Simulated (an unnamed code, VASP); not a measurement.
# Cross-check of MgAl2S4 between VASP and the unnamed code, part 2 of 2

One calculation is typed for both programs; each brings its own data sets and cutoff. How far apart do they land?  The structure shown is the end of the VASP relaxation below.

VASP 6.6.1 and the unnamed code.

So far: The starting structure; VASP: relaxation, PBEsol; the unnamed code: single point, PBEsol.

## Step 4: Comparison

Known differences besides the PAW data sets themselves: the data sets hold 40 valence electrons in the unnamed code (default PAW (the set named soft_2) files) and 32 in VASP; the cutoff is 420 eV in the unnamed code and 300 eV in VASP (PREC = Normal); the unnamed code makes its cores anew for this functional, VASP keeps those of its PBE data sets; VASP leaves aspherical gradient terms in its spheres out (LASPH is not set), the unnamed code keeps them. Total energies have different zeros and are not compared.

The two programs side by side:

| quantity | unnamed code | VASP | difference |
| --- | --- | --- | --- |
| gap on the k mesh (eV) | 2.027 | 2.041 | -0.014 |

At this near-relaxed geometry the largest component of a force difference is 16 meV/Å.

## Step 5: unnamed code: band structure, PBEsol

Levels along a path test the potential and the projectors away from the mesh points.

input.yaml reads:

```yaml
crystal:
  lattice:
    - [3.71523186, 0.0, 0.0]
    - [-1.85761593, 3.217485172, 0.0]
    - [0.0, 0.0, 24.0383722454]
  atoms:
    - { symbol: S, position: [0.666666667, 0.333333333, 0.6868666734] }
    - { symbol: S, position: [0.333333333, 0.666666667, 0.5567691907] }
    - { symbol: S, position: [0.0, 0.0, 0.4432308093] }
    - { symbol: S, position: [0.666666667, 0.333333333, 0.3131333266] }
    - { symbol: Al, position: [0.333333333, 0.666666667, 0.6469076187] }
    - { symbol: Al, position: [0.0, 0.0, 0.3530923813] }
    - { symbol: Mg, position: [0.666666667, 0.333333333, 0.5] }
hamiltonian:
  xc: pbesol
  pseudopotentials: { kind: paw }
kpoints:
  mp_grid: { grid: [9, 9, 1] }
  band_path:
    path:
      - [0.0, 0.0, 0.0]
      - [0.03846, 0.0, 0.0]
      - [0.07692, 0.0, 0.0]
      - [0.15385, 0.0, 0.0]
      - [0.19231, 0.0, 0.0]
      - [0.26923, 0.0, 0.0]
      - [0.30769, 0.0, 0.0]
      - [0.34615, 0.0, 0.0]
      - [0.42308, 0.0, 0.0]
      - [0.46154, 0.0, 0.0]
      - [0.5, 0.0, 0.0]
      - [0.48718, 0.02564, 0.0]
      - [0.47436, 0.05128, 0.0]
      - [0.44872, 0.10256, 0.0]
      - [0.4359, 0.12821, 0.0]
      - [0.41026, 0.17949, 0.0]
      - [0.39744, 0.20513, 0.0]
      - [0.37179, 0.25641, 0.0]
      - [0.35897, 0.28205, 0.0]
      - [0.34615, 0.30769, 0.0]
      - [0.33333, 0.33333, 0.0]
      - [0.30769, 0.30769, 0.0]
      - [0.25641, 0.25641, 0.0]
      - [0.23077, 0.23077, 0.0]
      - [0.20513, 0.20513, 0.0]
      - [0.15385, 0.15385, 0.0]
      - [0.12821, 0.12821, 0.0]
      - [0.07692, 0.07692, 0.0]
      - [0.05128, 0.05128, 0.0]
      - [0.0, 0.0, 0.0]
    npoints: 1
scf:
  occupations: { method: gaussian, width: 0.05 }
  n_extra_bands: 9
efield:
  axis: 3
  dipole_correction: true
  ramp_width: 0.04
output:
  forces: true
  eigenvalues: true
  write_density: true
  write_potential: true
  elf: true
  volumetric_format: npy
```

Launch:

```console
$ dft run input.yaml --threads 4 --pin off --max-ram 9216MiB --backend cpu --events-out ev --progress --plain --runs-dir out
```

Numbers of over 12 decimals in the logs are rounded to 6 here.

The program printed:

```text
[...]
Crystal: 7 atoms, lattice volume = 287.348 Å³
Basis set: ecut = 420 eV, 5649 PW (Γ), exchange–correlation on 50×50×324 points (8 copies of the dense FFT grid, shifted against one another)
Bands: 29, of which v1, the nominal top of the filled ones, is band 20 counted from 1 (19 counted from 0)
Symmetry: 6 space group operations
[...]
k-point 1: bands = [... 16 lower, -1.1175, -0.7714, -0.6239, -0.2476, 2.4184, 2.6181, 4.1684, 4.2647, ... 5 higher]
  k-point 2: bands = [... 16 lower, -1.7750, -1.3323, -1.0557, -0.3805, 2.7088, 2.8065, 4.0297, 4.4153, ... 5 higher]
  k-point 11: bands = [... 16 lower, -2.4049, -2.0180, -2.0180, -1.6865, 3.3791, 3.3792, 4.4382, 4.4383, ... 5 higher]
[key lines of the parts left out:]
SCF converged after 7 iterations
Free energy (F): -6508.897805 eV
Fermi energy:    0.804639 eV
Dipole field:    D = 0.000059 V/Å  (p = 0.000094 e·Å, saw-weighted, corrected)
Work function:   Φ+ = 4.4062 eV   Φ− = 4.4077 eV
```

The job ended after 3.6 s (4 threads of Intel Xeon Platinum 8488C (Sapphire Rapids), shared host; peak memory 0.62 GiB).

## Step 6: VASP: band structure, PBEsol

The same cell, functional, mesh and smearing now go to VASP, with its own data sets and cutoff.

INCAR reads:

```
SYSTEM = MgAl2S4
PREC = Normal
ENCUT = 300
EDIFF = 1E-06
NELM = 120
ISMEAR = 0
SIGMA = 0.05
LREAL = .FALSE.
ALGO = Fast
GGA = PS
NBANDS = 34
LORBIT = 11
LWAVE = .FALSE.
LCHARG = .TRUE.
IDIPOL = 3
LDIPOL = .TRUE.
DIPOL = 0.5 0.5 0.5
LVHAR = .TRUE.
LVACPOTAV = .TRUE.
LELF = .TRUE.
NEDOS = 1500
```

POSCAR reads:

```
MgAl2S4
1.0
    3.7152318600      0.0000000000      0.0000000000
   -1.8576159300      3.2174851720      0.0000000000
    0.0000000000      0.0000000000     24.0383722454
S Al Mg
4 2 1
Direct
    0.6666666670      0.3333333330      0.6868666734
    0.3333333330      0.6666666670      0.5567691907
    0.0000000000      0.0000000000      0.4432308093
    0.6666666670      0.3333333330      0.3131333266
    0.3333333330      0.6666666670      0.6469076187
    0.0000000000      0.0000000000      0.3530923813
    0.6666666670      0.3333333330      0.5000000000
```

KPOINTS reads:

```
Automatic mesh
0
Gamma
9 9 1
0 0 0
```

KPOINTS_OPT reads:

```
Line mode
14
Line-mode
Reciprocal
  0.00000000   0.00000000   0.00000000 GAMMA
  0.50000000   0.00000000   0.00000000 M

  0.50000000   0.00000000   0.00000000 M
  0.33333333   0.33333333   0.00000000 K

  0.33333333   0.33333333   0.00000000 K
  0.00000000   0.00000000   0.00000000 GAMMA
```

Potentials, in the order of the species: S, Al and Mg (PBE family, release 64).

Launch:

```console
$ mpirun -np 4 vasp_std
```

The program printed:

```text
[banner, memory and clock lines left out]
running    4 mpi-ranks, on    1 nodes
[...]
[... a notice as in an earlier step ...]

 LDA part: xc-table for (Slater+PW92), standard interpolation
|                                                                             |
|           W    W    AA    RRRRR   N    N  II  N    N   GGGG   !!!           |
|           W    W   A  A   R    R  NN   N  II  NN   N  G    G  !!!           |
|           W    W  A    A  R    R  N N  N  II  N N  N  G       !!!           |
|           W WW W  AAAAAA  RRRRR   N  N N  II  N  N N  G  GGG   !            |
|           WW  WW  A    A  R   R   N   NN  II  N   NN  G    G                |
|           W    W  A    A  R    R  N    N  II  N    N   GGGG   !!!           |
|                                                                             |
|     The number of bands has been changed from the values supplied in        |
|     The orbitals not found in the WAVECAR file will be initialized with     |
|     random numbers, which is usually adequate. For correlated               |
[...]
1 F= -.35579360E+02 E0= -.35579360E+02  d E =-.103171E-10
 Start KPOINTS_OPT (optional k-point list driver)
k-point batch [1-12\42]
       N       E                     dE             ncg
DAV:   1    -0.308337953103E+03   -0.36160E+04      864
DAV:   2    -0.203976032086E+04   -0.17314E+04     1176
DAV:   3    -0.224844609902E+04   -0.20869E+03     1072
DAV:   4    -0.225349422738E+04   -0.50481E+01     1176
DAV:   5    -0.225361740858E+04   -0.12318E+00     1120
DAV:   6    -0.225362324344E+04   -0.58349E-02     1216
DAV:   7    -0.225362352084E+04   -0.27740E-03     1140
DAV:   8    -0.225362353128E+04   -0.10440E-04     1120
DAV:   9    -0.225362353164E+04   -0.36032E-06      772
[...]
k-point batch [37-42\42]
       N       E                     dE             ncg
DAV:   1     0.364546726188E+04   -0.49163E+03      432
DAV:   2     0.273061854073E+04   -0.91485E+03      560
DAV:   3     0.261259085165E+04   -0.11803E+03      544
DAV:   4     0.260980374915E+04   -0.27871E+01      544
DAV:   5     0.260973395976E+04   -0.69789E-01      596
DAV:   6     0.260973091839E+04   -0.30414E-02      592
DAV:   7     0.260973085286E+04   -0.65522E-04      592
DAV:   8     0.260973084945E+04   -0.34184E-05      544
DAV:   9     0.260973084930E+04   -0.14210E-06      384
```

From OUTCAR (step 6):

```text
  Total       -1.7186789     -1.7186789     -0.6726338     -0.0000000      0.0000000      0.0000000
  in kB       -9.5829187     -9.5829187     -3.7504356     -0.0000000      0.0000000      0.0000000
  external PRESSURE =      -7.6387576 kB  Pullay stress =       0.0000000 kB

 POSITION                                       TOTAL-FORCE (eV/Angst)
 -----------------------------------------------------------------------------------
      1.85762      1.07250     16.51116        -0.000000      0.000000     -0.028023
     -0.00000      2.14499     13.38383        -0.000000      0.000000     -0.019590
      0.00000      0.00000     10.65455         0.000000      0.000000      0.019590
      1.85762      1.07250      7.52722         0.000000      0.000000      0.028023
     -0.00000      2.14499     15.55061         0.000000     -0.000000     -0.017833
      0.00000      0.00000      8.48777        -0.000000      0.000000      0.017833
      1.85762      1.07250     12.01919         0.000000      0.000000      0.000000
 -----------------------------------------------------------------------------------
    total drift:                                0.000029     -0.000015      0.000018

  FREE ENERGIE OF THE ION-ELECTRON SYSTEM (eV)
  ---------------------------------------------------
  free  energy   TOTEN  =       -35.5793597234 eV

  energy  without entropy=      -35.5793597234  energy(sigma->0) =      -35.57935972

[... 1 part as in an earlier step ...]

[... 2 further parts left out ...]
[key lines of the parts left out:]
E-fermi :  -0.5617
```

## Step 7: Differences

Both answers:

| quantity | unnamed code | VASP | difference |
| --- | --- | --- | --- |
| gap over the path points (eV) | 2.027 | 2.039 | -0.012 |

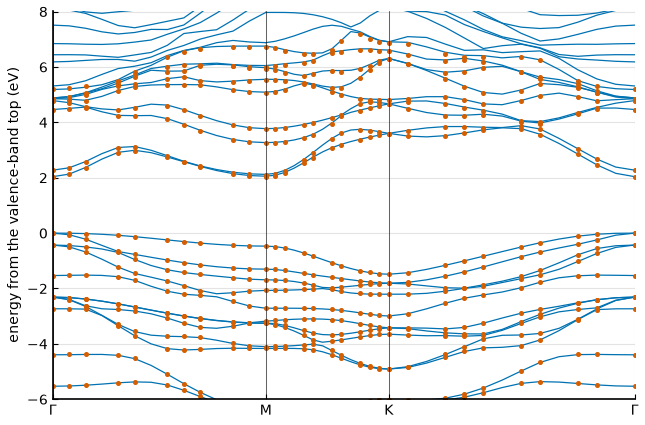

Bands from VASP (lines) and levels from the unnamed code (dots). Dots without a line are higher empty bands that the VASP plot leaves out.

Levels at points of the path, from each program's valence-band top (eV; 4 filled, then empty):

| k (reciprocal lattice) | unnamed code | VASP |
| --- | --- | --- |
| 0.000 0.000 0.000 | -0.43 -0.43 0.00 0.00 2.03 2.26 4.46 | -0.43 -0.43 0.00 0.00 2.04 2.27 4.46 |
| 0.038 0.000 0.000 | -0.49 -0.45 -0.06 0.00 2.12 2.35 4.50 | -0.50 -0.45 -0.06 0.00 2.13 2.36 4.51 |
| 0.077 0.000 0.000 | -0.68 -0.50 -0.22 -0.02 2.36 2.57 4.53 | -0.68 -0.50 -0.22 -0.02 2.37 2.58 4.55 |
| 0.154 0.000 0.000 | -1.23 -0.70 -0.66 -0.08 2.90 3.08 4.23 | -1.23 -0.70 -0.67 -0.08 2.92 3.09 4.25 |
| 0.192 0.000 0.000 | -1.46 -0.95 -0.77 -0.13 2.98 3.11 4.23 | -1.46 -0.95 -0.77 -0.13 2.99 3.13 4.24 |
| 0.269 0.000 0.000 | -1.73 -1.32 -0.97 -0.24 2.73 2.78 4.12 | -1.73 -1.33 -0.97 -0.24 2.75 2.79 4.13 |
| 0.308 0.000 0.000 | -1.90 -1.42 -1.06 -0.30 2.56 2.58 3.91 | -1.90 -1.42 -1.07 -0.30 2.58 2.59 3.93 |
| 0.346 0.000 0.000 | -2.07 -1.49 -1.14 -0.36 2.40 2.41 3.70 | -2.07 -1.49 -1.15 -0.36 2.41 2.43 3.71 |
| 0.423 0.000 0.000 | -2.15 -1.61 -1.26 -0.44 2.14 2.19 3.37 | -2.15 -1.61 -1.26 -0.44 2.15 2.20 3.38 |
| 0.462 0.000 0.000 | -2.09 -1.66 -1.29 -0.46 2.07 2.13 3.28 | -2.10 -1.66 -1.29 -0.46 2.08 2.14 3.30 |

At this near-relaxed geometry the largest component of a force difference is 13 meV/Å. Among the levels compared (up to four filled and three empty ones at each point), filled levels agree within 11 meV and empty ones within 24 meV.

## Step 8: What came out

```yaml
difference_in_gap_on_the_k_mesh_single_point_pbesol: -0.014 eV
r_m_s_force_difference_single_point_pbesol: 6.6 meV/Å
difference_in_gap_over_the_path_points_band_structure_pbesol: -0.012 eV
```

What this shows: The r.m.s. force difference is 6.6 meV/Å (single point, PBEsol), within the 12 meV/Å picked in this series as the mark of a large difference. How closely two codes agree says nothing of how well the functional describes the real material.

[Lines on the potential files, build, host, timing and source positions are cut from VASP's logs without a mark.]

[Logs are printed without paths, hosts, clocks, repeated set-up lines and the standing remarks that a program may print on its own settings, such as how far it seeks lower states.]

[Hosts, paths, dates, database ids (printed as entryN), source tags and the programs' standing remarks are cut or masked in the printed files.]
